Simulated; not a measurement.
# Lattice thermal conductivity of KBr from first principles

KBr, cubic, space group Fm3̄m (No. 225); a = 6.372 Å. LDA force constants from the program, at the computed lattice constants; third-order terms from a 3 × 3 × 3 supercell, between atoms up to 4.7 Å apart, 17 × 17 × 17 phonon wavevectors.

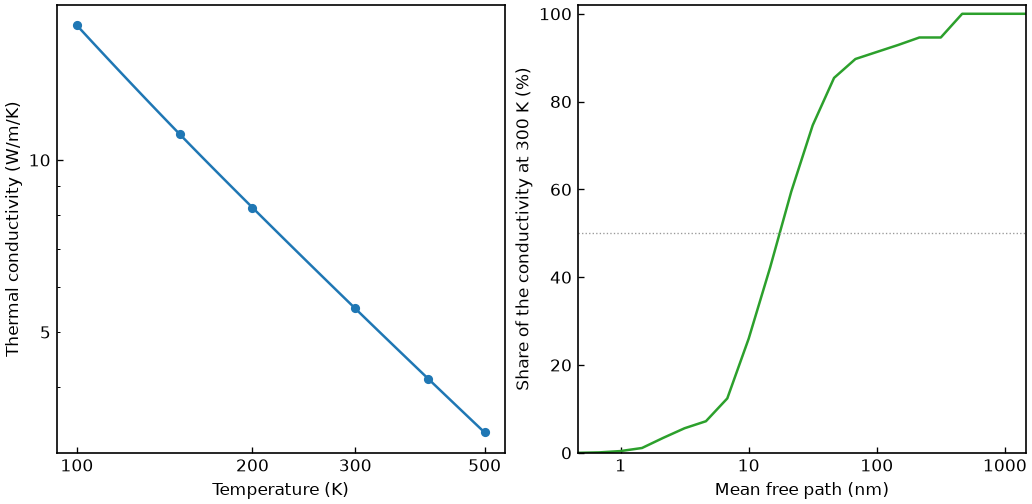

At 300 K the lattice conducts 5.5 W/m/K. From 300 K up the conductivity falls as T to the power −0.98, close to the 1/T that scattering between three phonons gives. In the relaxation-time approximation half of the heat at 300 K is carried by phonons with mean free paths under 17 nm. A film or grain of 20 nm would therefore conduct clearly worse than the bulk. Steps at the longest paths come from the finite mesh of wavevectors. Three-phonon scattering and scattering by natural isotopes are included, solved beyond the relaxation-time approximation. Four-phonon processes, which would lower the values, aren't included, nor are surfaces and defects, which limit real samples at low temperature.

The run (finite-displacement phonons and thermal conductivity, LDA, KBr, 2 atoms in the unit cell, k-mesh 6×6×6, cutoff 420 eV, q-mesh 6×6×6, third-order supercell 3×3×3, dense mesh 17×17×17) took 19 min on 16 threads of Arm Neoverse N1, shared host.
